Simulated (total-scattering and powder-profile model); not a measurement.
# SrFe₂As₂: how vibrations blur the distances

SrFe₂As₂ in the tetragonal space group I4/mmm, with a = 3.924 Å and c = 12.364 Å. G(r) was computed for X-rays from the same positions with three strengths of thermal motion, and cut at Q = 18 Å⁻¹.

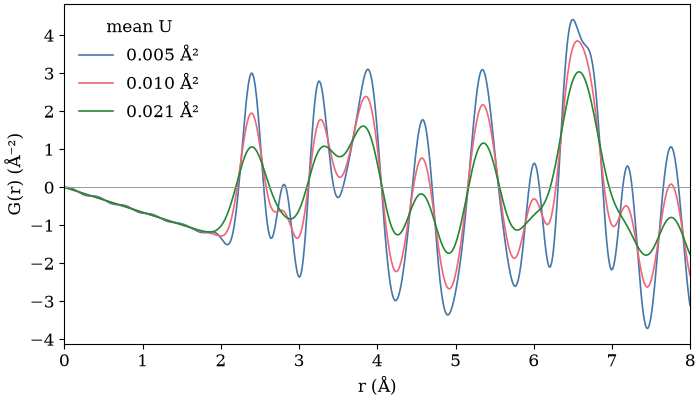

The highest peak shown, at 6.50 Å, sinks from 4.4 to 3.0 Å⁻² as the mean square displacement of the atoms (along one direction) goes from 0.005 to 0.021 Å². A pair's distance spreads by the displacements of both atoms, so its peak has the variance Uᵢ + Uⱼ; the number of pairs, and with it the area, stays. The model lets near neighbours move partly together, which keeps the first peaks sharper than the far ones.
